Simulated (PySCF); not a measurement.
**C₂H₇Sb: a look at the electrons**

For C₂H₇Sb, the scripts below analyse its density (charges, bond critical points, surface potential), see where an electron leaves and enters and measure its response to a uniform field.

Computed with PySCF 2.14.0. Level: levels as typed in each script, gas phase, geometry from GFN2-xTB.

## (1) The system as given

SMILES `C[SbH]C`, 10 atoms, charge 0, spin multiplicity 1.

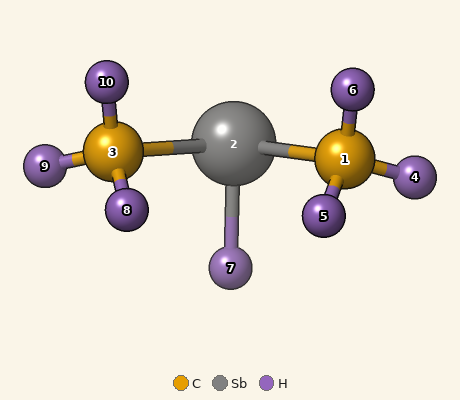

The structure; carbon amber, antimony grey, hydrogen purple; atoms are numbered from 1 in the order of the file.

As a file:

```
C    -1.5755    1.0816   -0.0072
Sb    0.0000   -0.4009    0.0357
C     1.5754    1.0817   -0.0072
H    -2.5166    0.6131   -0.2702
H    -1.3409    1.8504   -0.7347
H    -1.6735    1.5344    0.9733
H     0.0001   -0.5306   -1.6697
H     1.3408    1.8505   -0.7347
H     2.5166    0.6133   -0.2702
H     1.6734    1.5346    0.9733
```

## (2) Density, bond paths and surface potential (wB97X/def2-tzvp)

Contents of input.py:

```python
import numpy as np
from pyscf import gto, scf, dft
from pyscf.scf import atom_ks, atom_hf
from scipy.linalg import block_diag

def solve(mol, dm0=None, hcore=None):
    mf = (dft.UKS if mol.spin else dft.RKS)(mol, xc='wb97x')
    mf.grids.level = 3
    mf = mf.density_fit(auxbasis='def2-universal-jkfit')
    mf.conv_tol, mf.max_cycle = 1e-8, 80
    if hcore is not None:
        mf.get_hcore = lambda *args: hcore
    mf.kernel(dm0)
    if not mf.converged:
        mf = mf.newton().run(mf.mo_coeff, mf.mo_occ, max_cycle=30)
    assert mf.converged, 'SCF not converged'
    return mf

mol = gto.M(atom='''
C     -1.57548     1.08156    -0.00720
Sb     0.00002    -0.40088     0.03567
C      1.57537     1.08166    -0.00720
H     -2.51664     0.61315    -0.27019
H     -1.34092     1.85041    -0.73468
H     -1.67353     1.53444     0.97330
H      0.00005    -0.53065    -1.66971
H      1.34076     1.85050    -0.73467
H      2.51656     0.61331    -0.27018
H      1.67339     1.53455     0.97330
''', basis='def2-tzvp', ecp={'Sb': 'def2-tzvp'}, charge=0, spin=0, verbose=4)
mf = solve(mol)
mf.analyze()
# spherically averaged free atoms, for the promolecule
atom_ks.AtomSphAverageRKS.init_guess_by_vsap = lambda self, mol=None: self.init_guess_by_minao(mol)  # core potentials
atm = atom_ks.get_atm_nrks(mol, xc='wb97x')
pro = block_diag(*[(atm[a[0]][2] * atm[a[0]][3]) @ atm[a[0]][2].T for a in mol._atom])
np.savez('result.npz', e=mf.e_tot, c=mf.mo_coeff, occ=mf.mo_occ, eps=mf.mo_energy, pro=pro, dip=mf.dip_moment(verbose=0), s2=mf.spin_square()[0])
```

On the command line:

```bash
$ OMP_NUM_THREADS=1 python input.py
```

Log:

```text
[ENV] PYSCF_TMPDIR <dir>
[ENV] PYSCF_MAX_MEMORY 2200
[INPUT] verbose = 4
[INPUT] num. atoms = 10
[INPUT] num. electrons = 42
[INPUT] charge = 0
[INPUT] spin (= nelec alpha-beta = 2S) = 0
[INPUT] symmetry False subgroup None
[INPUT] Mole.unit = angstrom
[INPUT] Symbol           X                Y                Z      unit          X                Y                Z       unit  Magmom
[INPUT]  1 C     -1.575480000000   1.081560000000  -0.007200000000 AA   -2.977225714730   2.043852187285  -0.013606028097 Bohr   0.0
[INPUT]  2 Sb     0.000020000000  -0.400880000000   0.035670000000 AA    0.000037794522  -0.757553408816   0.067406530863 Bohr   0.0
[INPUT]  3 C      1.575370000000   1.081660000000  -0.007200000000 AA    2.977017844856   2.044041159897  -0.013606028097 Bohr   0.0
[INPUT]  4 H     -2.516640000000   0.613150000000  -0.270190000000 AA   -4.755760354125   1.158685573277  -0.510585101596 Bohr   0.0
[INPUT]  5 H     -1.340920000000   1.850410000000  -0.734680000000 AA   -2.533971554952   3.496768118156  -1.388343989195 Bohr   0.0
[INPUT]  6 H     -1.673530000000   1.534440000000   0.973300000000 AA   -3.162513361243   2.899671354578   1.839270437039 Bohr   0.0
[INPUT]  7 H      0.000050000000  -0.530650000000  -1.669710000000 AA    0.000094486306  -1.002783168000  -3.155294607448 Bohr   0.0
[INPUT]  8 H      1.340760000000   1.850500000000  -0.734670000000 AA    2.533669198772   3.496938193508  -1.388325091934 Bohr   0.0
[INPUT]  9 H      2.516560000000   0.613310000000  -0.270180000000 AA    4.755609176035   1.158987929457  -0.510566204335 Bohr   0.0
[INPUT] 10 H      1.673390000000   1.534550000000   0.973300000000 AA    3.162248799586   2.899879224451   1.839270437039 Bohr   0.0

nuclear repulsion = 136.753503745059
number of shells = 66
number of NR pGTOs = 239
number of NR cGTOs = 154
basis = def2-tzvp
ecp = {'Sb': 'def2-tzvp'}

******** <class 'pyscf.df.df_jk.DFRKS'> ********
method = DFRKS
initial guess = minao
damping factor = 0
level_shift factor = 0
DIIS = <class 'pyscf.scf.diis.CDIIS'>
diis_start_cycle = 1
diis_space = 8
diis_damp = 0
SCF conv_tol = 1e-08
SCF conv_tol_grad = None
SCF max_cycles = 80
direct_scf = False
XC library pyscf.dft.libxc version 7.0.0
    S. Lehtola, C. Steigemann, M. J.T. Oliveira, and M. A.L. Marques.,  SoftwareX 7, 1–5 (2018)
XC functionals = wb97x
    J.-D. Chai and M. Head-Gordon.,  J. Chem. Phys. 128, 084106 (2008)
radial grids:
    Treutler-Ahlrichs [JCP 102, 346 (1995); DOI:10.1063/1.469408] (M4) radial grids

becke partition: Becke, JCP 88, 2547 (1988); DOI:10.1063/1.454033
pruning grids: <function nwchem_prune at 0xfa33c1d17100>
grids dens level: 3
symmetrized grids: False
atomic radii adjust function: <function treutler_atomic_radii_adjust at 0xfa33c1d17060>
small_rho_cutoff = 0
Set gradient conv threshold to 0.0001
Initial guess from minao.
tot grids = 118856
******** <class 'pyscf.df.df.DF'> ********
auxbasis = def2-universal-jkfit
******** <class 'pyscf.df.df.DF'> ********
auxbasis = auxmol.basis = def2-universal-jkfit
init E= -282.077342898594
  HOMO = -0.722006511419431  LUMO = -0.450316693616415  gap/eV = 7.39306
cycle= 1 E= -319.403432704306  delta_E= -37.3  |g|= 2.65  |ddm|= 15.6
  HOMO = -0.0175909274219492  LUMO = 0.102745992791339  gap/eV = 3.27453
cycle= 2 E= -319.95456326679  delta_E= -0.551  |g|= 2.39  |ddm|= 6.13
  HOMO = -0.274305505104541  LUMO = 0.0824634108098911  gap/eV = 9.70818
cycle= 3 E= -320.712913066947  delta_E= -0.758  |g|= 0.106  |ddm|= 2.28
  HOMO = -0.333480354771236  LUMO = 0.05950166626833  gap/eV = 10.69359
cycle= 4 E= -320.716759887511  delta_E= -0.00385  |g|= 0.0358  |ddm|= 0.263
  HOMO = -0.327351837285619  LUMO = 0.065600322304084  gap/eV = 10.69277
cycle= 5 E= -320.717141643758  delta_E= -0.000382  |g|= 0.0139  |ddm|= 0.0488
  HOMO = -0.327048366886311  LUMO = 0.0660049835576394  gap/eV = 10.69553
cycle= 6 E= -320.717214776755  delta_E= -7.31e-05  |g|= 0.0044  |ddm|= 0.0223
  HOMO = -0.327564542716384  LUMO = 0.065849880353312  gap/eV = 10.70535
cycle= 7 E= -320.717224350539  delta_E= -9.57e-06  |g|= 0.000842  |ddm|= 0.0112
  HOMO = -0.327673212905925  LUMO = 0.0658743127150115  gap/eV = 10.70897
cycle= 8 E= -320.717224870778  delta_E= -5.2e-07  |g|= 0.000302  |ddm|= 0.00326
  HOMO = -0.327664806544917  LUMO = 0.0658889038694397  gap/eV = 10.70914
cycle= 9 E= -320.717224903871  delta_E= -3.31e-08  |g|= 6.13e-05  |ddm|= 0.000838
  HOMO = -0.32766741358019  LUMO = 0.0658893719080402  gap/eV = 10.70923
cycle= 10 E= -320.717224906717  delta_E= -2.85e-09  |g|= 1.5e-05  |ddm|= 0.000335
  HOMO = -0.327668274241141  LUMO = 0.0658890011434258  gap/eV = 10.70924
Extra cycle  E= -320.717224906916  delta_E= -2e-10  |g|= 6.3e-06  |ddm|= 8.11e-05
converged SCF energy = -320.717224906916
**** SCF Summaries ****
Total Energy =                        -320.717224906916101
Nuclear Repulsion Energy =             136.753503745059277
One-electron Energy =                 -798.867352880240219
Two-electron Energy =                  341.396624228264841
Two-electron Coulomb Energy =          374.290027712360313
DFT Exchange-Correlation Energy =      -32.893403484095494
HOMO-LUMO gap [eV] =                    10.709238941468891
**** MO energy ****
MO #1   energy= -10.2468006519705  occ= 2
MO #2   energy= -10.246798678417   occ= 2
MO #3   energy= -5.79744377168112  occ= 2
MO #4   energy= -4.03417839294993  occ= 2
MO #5   energy= -4.03367630711948  occ= 2
MO #6   energy= -4.0278319654831   occ= 2
MO #7   energy= -1.39741875751133  occ= 2
MO #8   energy= -1.39694985551999  occ= 2
MO #9   energy= -1.39233185044046  occ= 2
MO #10  energy= -1.39195178454529  occ= 2
MO #11  energy= -1.38913888530242  occ= 2
MO #12  energy= -0.838553691804949 occ= 2
MO #13  energy= -0.806754377099175 occ= 2
MO #14  energy= -0.640743859630669 occ= 2
MO #15  energy= -0.525050944628781 occ= 2
MO #16  energy= -0.522213614177937 occ= 2
MO #17  energy= -0.506451200260661 occ= 2
MO #18  energy= -0.502440145410158 occ= 2
MO #19  energy= -0.405188876451083 occ= 2
MO #20  energy= -0.391496162333111 occ= 2
MO #21  energy= -0.327668274241141 occ= 2
MO #22  energy= 0.0658890011434258 occ= 0
MO #23  energy= 0.0713510288189715 occ= 0
MO #24  energy= 0.113760270401837  occ= 0
MO #25  energy= 0.139590720807398  occ= 0
MO #26  energy= 0.165657300502682  occ= 0
MO #27  energy= 0.180649328832446  occ= 0
MO #28  energy= 0.187054234446817  occ= 0
MO #29  energy= 0.206648084490075  occ= 0
MO #30  energy= 0.218121260808667  occ= 0
MO #31  energy= 0.221924139793323  occ= 0
MO #32  energy= 0.249066175274504  occ= 0
MO #33  energy= 0.25218689745513   occ= 0
MO #34  energy= 0.267296007464928  occ= 0
MO #35  energy= 0.284923285878318  occ= 0
MO #36  energy= 0.301682198041044  occ= 0
MO #37  energy= 0.326605386553549  occ= 0
MO #38  energy= 0.333308012860675  occ= 0
MO #39  energy= 0.349444679617235  occ= 0
MO #40  energy= 0.369327436189943  occ= 0
MO #41  energy= 0.40004150839666   occ= 0
MO #42  energy= 0.421846385045877  occ= 0
MO #43  energy= 0.423312316688111  occ= 0
MO #44  energy= 0.470002116724753  occ= 0
MO #45  energy= 0.517348727339523  occ= 0
MO #46  energy= 0.521182489933698  occ= 0
MO #47  energy= 0.53704305134745   occ= 0
MO #48  energy= 0.564011044625164  occ= 0
MO #49  energy= 0.566525699032594  occ= 0
MO #50  energy= 0.586707510784545  occ= 0
MO #51  energy= 0.590347475555268  occ= 0
MO #52  energy= 0.619853066600037  occ= 0
MO #53  energy= 0.685454954225804  occ= 0
MO #54  energy= 0.712353210129949  occ= 0
MO #55  energy= 0.740985488697566  occ= 0
MO #56  energy= 0.771081927418302  occ= 0
...
pop of  5 H 2s            0.00626
pop of  5 H 3s            0.00248
pop of  5 H 2px           0.00030
pop of  5 H 2py           0.00042
pop of  5 H 2pz           0.00073
pop of  6 H 1s            1.60576
pop of  6 H 2s            0.02871
pop of  6 H 3s            0.02222
pop of  6 H 2px           0.00183
pop of  6 H 2py           0.00412
pop of  6 H 2pz           0.05290
pop of  7 H 1s            0.86930
pop of  7 H 2s            0.00605
pop of  7 H 3s            0.00269
pop of  7 H 2px           0.00022
pop of  7 H 2py           0.00087
pop of  7 H 2pz           0.00055
pop of  8 H 1s            0.87119
pop of  8 H 2s            0.00649
pop of  8 H 3s            0.00257
pop of  8 H 2px           0.00114
pop of  8 H 2py           0.00031
pop of  8 H 2pz           0.00018
pop of  9 H 1s            0.87382
pop of  9 H 2s            0.00626
pop of  9 H 3s            0.00248
pop of  9 H 2px           0.00030
pop of  9 H 2py           0.00042
pop of  9 H 2pz           0.00073
 ** Mulliken atomic charges  **
charge of    0C =     -1.15210
charge of    1Sb =      2.31095
charge of    2C =     -1.15213
charge of    3H =      0.11811
charge of    4H =      0.12031
charge of    5H =      0.11598
charge of    6H =     -0.71554
charge of    7H =      0.12031
charge of    8H =      0.11811
charge of    9H =      0.11598
Dipole moment(X, Y, Z, Debye):  0.00004,  0.60396,  0.23669
Spherically averaged atomic KS for {'C', 'Sb', 'H'}

******** <class 'pyscf.scf.atom_ks.AtomSphAverageRKS'> ********
method = AtomSphAverageRKS
initial guess = vsap
damping factor = 0
level_shift factor = 0
diis_start_cycle = 1
diis_space = 12
SCF conv_tol = 1e-09
SCF conv_tol_grad = None
SCF max_cycles = 50
direct_scf = True
direct_scf_tol = 1e-13
XC library pyscf.dft.libxc version 7.0.0
    S. Lehtola, C. Steigemann, M. J.T. Oliveira, and M. A.L. Marques.,  SoftwareX 7, 1–5 (2018)
XC functionals = wb97x
    J.-D. Chai and M. Head-Gordon.,  J. Chem. Phys. 128, 084106 (2008)
radial grids:
    Treutler-Ahlrichs [JCP 102, 346 (1995); DOI:10.1063/1.469408] (M4) radial grids

becke partition: Becke, JCP 88, 2547 (1988); DOI:10.1063/1.454033
pruning grids: <function nwchem_prune at 0xfa33c1d17100>
grids dens level: 3
symmetrized grids: False
atomic radii adjust function: <function treutler_atomic_radii_adjust at 0xfa33c1d17060>
User specified grid scheme (100, 434)
small_rho_cutoff = 0
Set gradient conv threshold to 3.16228e-05
tot grids = 24752
init E= 99.1781833125333
cycle= 1 E= 99.1578827635428  delta_E= -0.0203  |g|=    0  |ddm|= 0.294
cycle= 2 E= 99.1550968987226  delta_E= -0.00279  |g|=    0  |ddm|= 0.138
cycle= 3 E= 99.1545276029529  delta_E= -0.000569  |g|=    0  |ddm|= 0.0536
cycle= 4 E= 99.1544038841904  delta_E= -0.000124  |g|=    0  |ddm|= 0.027
cycle= 5 E= 99.1543766832793  delta_E= -2.72e-05  |g|=    0  |ddm|= 0.0123
cycle= 6 E= 99.1543706921998  delta_E= -5.99e-06  |g|=    0  |ddm|= 0.00583
cycle= 7 E= 99.1543693719175  delta_E= -1.32e-06  |g|=    0  |ddm|= 0.00272
cycle= 8 E= 99.1543690809563  delta_E= -2.91e-07  |g|=    0  |ddm|= 0.00128
cycle= 9 E= 99.1543690168316  delta_E= -6.41e-08  |g|=    0  |ddm|= 0.000601
cycle= 10 E= 99.1543690026994  delta_E= -1.41e-08  |g|=    0  |ddm|= 0.000282
cycle= 11 E= 99.1543689995848  delta_E= -3.11e-09  |g|=    0  |ddm|= 0.000132
cycle= 12 E= 99.1543689987286  delta_E= -8.56e-10  |g|=    0  |ddm|= 3.53e-05
Extra cycle  E= 99.1543689987097  delta_E= -1.88e-11  |g|=    0  |ddm|= 1.03e-05
Atomic HF for atom  C  converged. SCF energy = 99.1543689987097

******** <class 'pyscf.scf.atom_ks.AtomSphAverageRKS'> ********
method = AtomSphAverageRKS
initial guess = vsap
damping factor = 0
level_shift factor = 0
diis_start_cycle = 1
diis_space = 12
SCF conv_tol = 1e-09
SCF conv_tol_grad = None
SCF max_cycles = 50
direct_scf = True
direct_scf_tol = 1e-13
XC library pyscf.dft.libxc version 7.0.0
    S. Lehtola, C. Steigemann, M. J.T. Oliveira, and M. A.L. Marques.,  SoftwareX 7, 1–5 (2018)
XC functionals = wb97x
    J.-D. Chai and M. Head-Gordon.,  J. Chem. Phys. 128, 084106 (2008)
radial grids:
    Treutler-Ahlrichs [JCP 102, 346 (1995); DOI:10.1063/1.469408] (M4) radial grids

becke partition: Becke, JCP 88, 2547 (1988); DOI:10.1063/1.454033
pruning grids: <function nwchem_prune at 0xfa33c1d17100>
grids dens level: 3
symmetrized grids: False
atomic radii adjust function: <function treutler_atomic_radii_adjust at 0xfa33c1d17060>
User specified grid scheme (100, 434)
small_rho_cutoff = 0
Set gradient conv threshold to 3.16228e-05
tot grids = 22968
init E= -64.8854276601109
cycle= 1 E= -102.548824586322  delta_E= -37.7  |g|=    0  |ddm|= 14.5
cycle= 2 E= -102.968256466353  delta_E= -0.419  |g|=    0  |ddm|= 4.81
cycle= 3 E= -103.259544109082  delta_E= -0.291  |g|=    0  |ddm|= 2.02
cycle= 4 E= -103.276879424822  delta_E= -0.0173  |g|=    0  |ddm|= 0.89
cycle= 5 E= -103.287400197488  delta_E= -0.0105  |g|=    0  |ddm|= 0.417
cycle= 6 E= -103.288021746725  delta_E= -0.000622  |g|=    0  |ddm|= 0.163
cycle= 7 E= -103.288389478743  delta_E= -0.000368  |g|=    0  |ddm|= 0.0795
cycle= 8 E= -103.288411276435  delta_E= -2.18e-05  |g|=    0  |ddm|= 0.0301
cycle= 9 E= -103.288424107646  delta_E= -1.28e-05  |g|=    0  |ddm|= 0.0149
cycle= 10 E= -103.288424869279  delta_E= -7.62e-07  |g|=    0  |ddm|= 0.00561
cycle= 11 E= -103.28842531718  delta_E= -4.48e-07  |g|=    0  |ddm|= 0.00279
cycle= 12 E= -103.288425343775  delta_E= -2.66e-08  |g|=    0  |ddm|= 0.00105
cycle= 13 E= -103.288425359413  delta_E= -1.56e-08  |g|=    0  |ddm|= 0.000522
cycle= 14 E= -103.288425360341  delta_E= -9.29e-10  |g|=    0  |ddm|= 0.000195
Extra cycle  E= -103.288425360705  delta_E= -3.64e-10  |g|=    0  |ddm|= 0.000122
Atomic HF for atom  Sb  converged. SCF energy = -103.288425360705

******** <class 'pyscf.scf.atom_ks.AtomSphAverageRKS'> ********
method = AtomSphAverageRKS
initial guess = vsap
damping factor = 0
level_shift factor = 0
diis_start_cycle = 1
diis_space = 12
SCF conv_tol = 1e-09
SCF conv_tol_grad = None
SCF max_cycles = 50
direct_scf = True
direct_scf_tol = 1e-13
XC library pyscf.dft.libxc version 7.0.0
    S. Lehtola, C. Steigemann, M. J.T. Oliveira, and M. A.L. Marques.,  SoftwareX 7, 1–5 (2018)
XC functionals = wb97x
    J.-D. Chai and M. Head-Gordon.,  J. Chem. Phys. 128, 084106 (2008)
radial grids:
    Treutler-Ahlrichs [JCP 102, 346 (1995); DOI:10.1063/1.469408] (M4) radial grids

becke partition: Becke, JCP 88, 2547 (1988); DOI:10.1063/1.454033
pruning grids: <function nwchem_prune at 0xfa33c1d17100>
grids dens level: 3
symmetrized grids: False
atomic radii adjust function: <function treutler_atomic_radii_adjust at 0xfa33c1d17060>
User specified grid scheme (100, 434)
small_rho_cutoff = 0
Set gradient conv threshold to 3.16228e-05
tot grids = 26240
init E= 136.381037840409
cycle= 1 E= 136.361777122189  delta_E= -0.0193  |g|=    0  |ddm|= 0.222
cycle= 2 E= 136.361633455353  delta_E= -0.000144  |g|=    0  |ddm|= 0.0314
cycle= 3 E= 136.361629860034  delta_E= -3.6e-06  |g|=    0  |ddm|= 0.00502
cycle= 4 E= 136.361629768488  delta_E= -9.15e-08  |g|=    0  |ddm|= 0.000799
cycle= 5 E= 136.361629766173  delta_E= -2.32e-09  |g|=    0  |ddm|= 0.000127
cycle= 6 E= 136.361629766133  delta_E= -4.01e-11  |g|=    0  |ddm|= 1.02e-05
Extra cycle  E= 136.361629766113  delta_E= -1.94e-11  |g|=    0  |ddm|= 1.16e-05
Atomic HF for atom  H  converged. SCF energy = 136.361629766113
```

Wall time 23 s (1 thread of Arm Neoverse V1, shared host); peak memory 0.63 GiB.

The free atoms at the end serve only for the promolecule density; their printed energies are not used.

## (3) What the saved matrices give

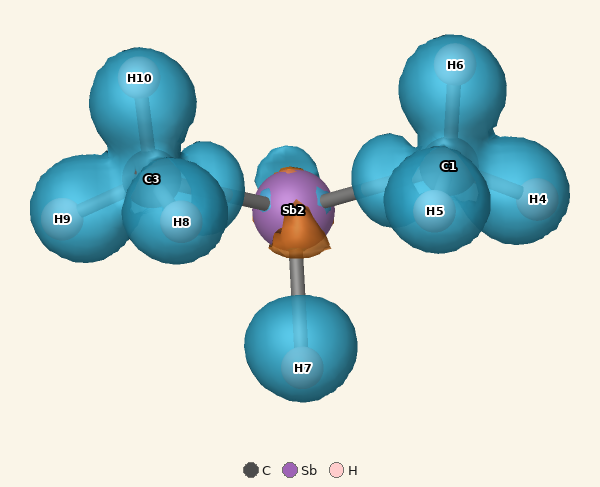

Deformation density (molecule less spherical, spin-averaged free atoms at the same positions), surfaces at ±0.1 e/Å³; light blue: gain, orange: loss.

**Describe the bonding that the map shows.**

C1–H5 and C3–H8: +0.72 e/Å³ at the bond critical point (bond length 1.08 Å, Mayer order 1.0). C1–H4 and C3–H9: +0.72 e/Å³ at the bond critical point (bond length 1.08 Å, Mayer order 1.0). C1–H6 and C3–H10: +0.72 e/Å³ at the bond critical point (bond length 1.08 Å, Mayer order 1.0). Sb2–H7: +0.21 e/Å³ at the bond critical point (bond length 1.71 Å, Mayer order 1.0). Sb2–C3 and C1–Sb2: +0.16 e/Å³ at the bond critical point (bond length 2.16 Å, Mayer order 0.9). In all, 2.3 electrons are displaced relative to the promolecule.

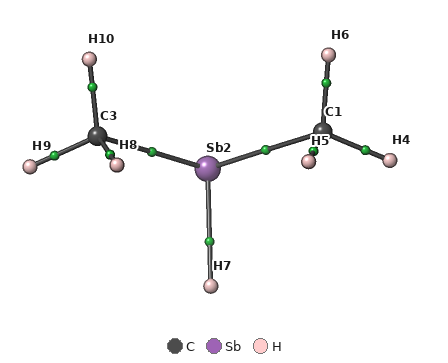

Molecular graph of the electron density (QTAIM): bond paths, bond critical points (green), ring points (magenta, if any); weak paths are dashed.

**How many critical points of each kind are there, and does the count close?**

10 nuclei, 9 bond, 0 ring and 0 cage critical points: 10 − 9 + 0 − 0 = 1, as the Poincaré–Hopf relation requires.

**What does the calculation give at each kind of bond critical point?**

| bond | length (Å) | ρ (a.u.) | ∇²ρ (a.u.) | ε | H (a.u.) |
| --- | --- | --- | --- | --- | --- |
| C1–H5 (×2) | 1.084 | 0.279 | −0.95 | 0.02 | −0.283 |
| C1–H4 (×2) | 1.084 | 0.279 | −0.95 | 0.02 | −0.283 |
| C1–H6 (×2) | 1.084 | 0.278 | −0.94 | 0.02 | −0.282 |
| Sb2–H7 | 1.710 | 0.119 | +0.03 | 0.02 | −0.065 |
| Sb2–C3 (×2) | 2.164 | 0.109 | +0.05 | 0.02 | −0.049 |

**What kind of interaction is C1–H4?**

Shared-shell (covalent): ρ = 0.279, ∇²ρ = −0.95, H = −0.283 a.u.

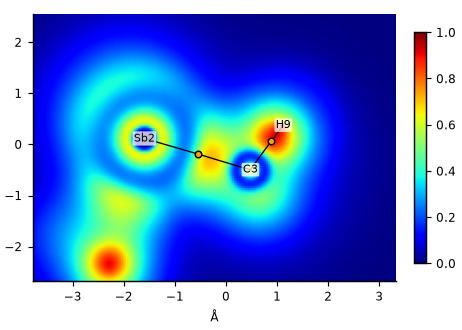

Localised orbital locator (LOL) in the plane of Sb2, C3 and H9, with bond paths and bond critical points (dots).

**Rank the bonds in the plane by LOL at their critical points.**

C3–H9: about 0.88; Sb2–C3: about 0.53. Values above 0.5 mark slow, localised electrons, as in shared pairs; low values at a critical point mark a polar or closed-shell contact whose critical point lies between the shells.

**Where along C3–H9 does the critical point lie?**

0.69 Å from C3 and 0.39 Å from H9.

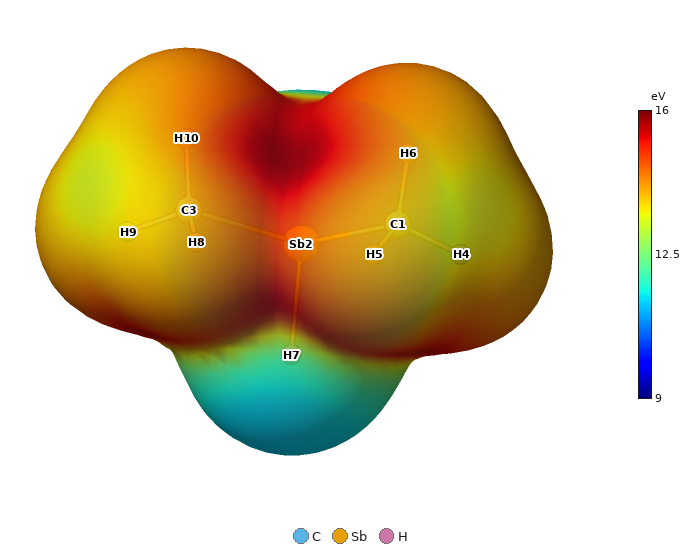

Average local ionisation energy on the surface of electron density 0.001 a.u.

**Which sites does this map single out for attack by an electrophile?**

The lowest local ionisation energy is 9.4 eV, 2.6 Å from Sb2. Further minima include 11.3 eV, 1.5 Å from H7; 13.3 eV, about equally far (1.8 Å) from C1, H4, H5 and H6, and at symmetry-equivalent points. For comparison, the highest occupied orbital lies at −8.9 eV.

**What volume does the surface enclose, and what is the dipole moment?**

About 118 Å³; the dipole moment is 0.6 D.

[end of part 1 of 3]
